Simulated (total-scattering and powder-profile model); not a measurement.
# How small crystallites broaden the lines of NiPS₃

NiPS₃ (space group C2/m, No. 12), a = 5.820 Å, b = 10.084 Å, c = 6.896 Å and β = 106.2° (computed by DFT). The lines were simulated for Cu Kα₁ and Kα₂ radiation with everything equal but the crystallites: large ones, ones of 30 nm and 8 nm, and ones with a microstrain of 0.4 %. The left panel shows the shape that the simulation gives one line, without its neighbours; the right one shows the widths of all lines. All widths are those of the Kα₁ line alone; the Kα₂ line beside it widens the peak that is measured.

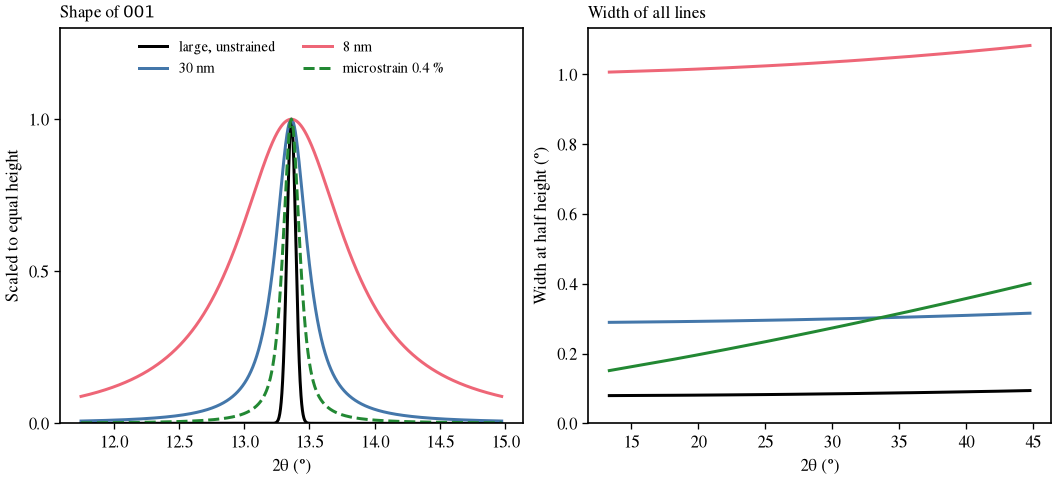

(001) at 13.4° is 0.080° wide for large, unstrained crystallites, which is the instrument's share, and 1.007° for crystallites of 8 nm. Scherrer's formula D = 0.9λ/(β cos θ), with the difference of 0.927° as β, gives 8.6 nm, close to the 8 nm put in. Microstrain, a spread of the lattice constants, broadens lines by 4ε tan θ and so acts most at high angles (0.151° to 0.401° wide over this range at 0.4 %), while the size broadens them by 1/cos θ, nearly evenly at low angles. That difference tells the two apart.
